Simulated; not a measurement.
# Infrared lines of Se

Selenium (Se) in the trigonal space group P3₁21; a = 3.940 Å and c = 5.120 Å. Zone-centre modes computed with LDA by density-functional perturbation theory on 3 × 3 × 2 wavevectors (a plane-wave cutoff of 1170 eV and 6 × 6 × 6 k-points). Each line is drawn with a width of 6 cm⁻¹, chosen for the plot; the lines are those of transverse modes, and the longitudinal ones of polar modes lie higher.

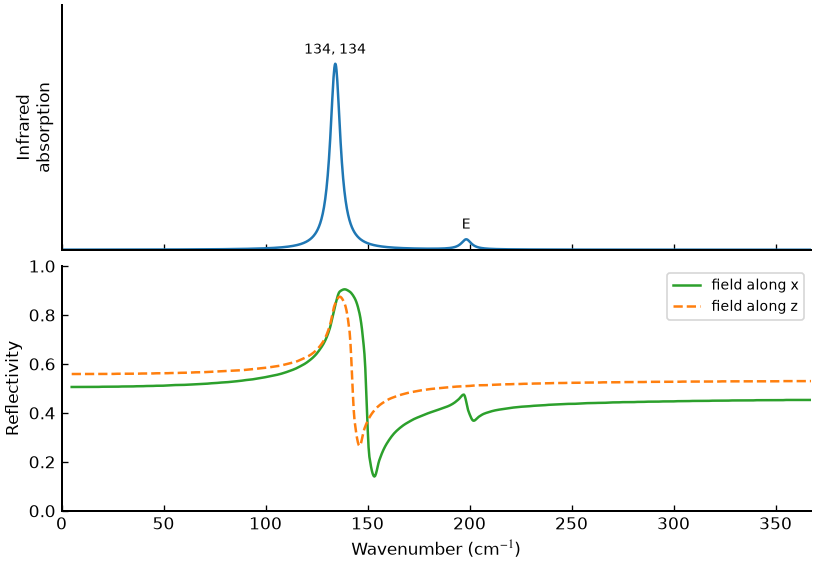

The primitive cell has three atoms, so there are 6 optical modes at the zone centre; they fall on four frequencies. The strongest infrared line is the one at 134.4 cm⁻¹. With the field along x more than 80 % of the light is reflected from about 135 to 145 cm⁻¹: the reststrahlen band. The reflectivity treats each mode as an oscillator whose damping is assumed to be 2 % of its frequency.

```
frequency (cm⁻¹)  modes  infrared (strongest = 100)
           133.8      1                          44
           134.4      2                         100
           174.4      1                           0
           198.4      2                         7.7
```

Cost of the run (DFPT phonons, LDA, Se, 3 atoms, k-mesh 6×6×6, cutoff 1170.1 eV, q-mesh 3×3×2): 15 min of wall time on 4 threads of Arm Neoverse V2, shared host.
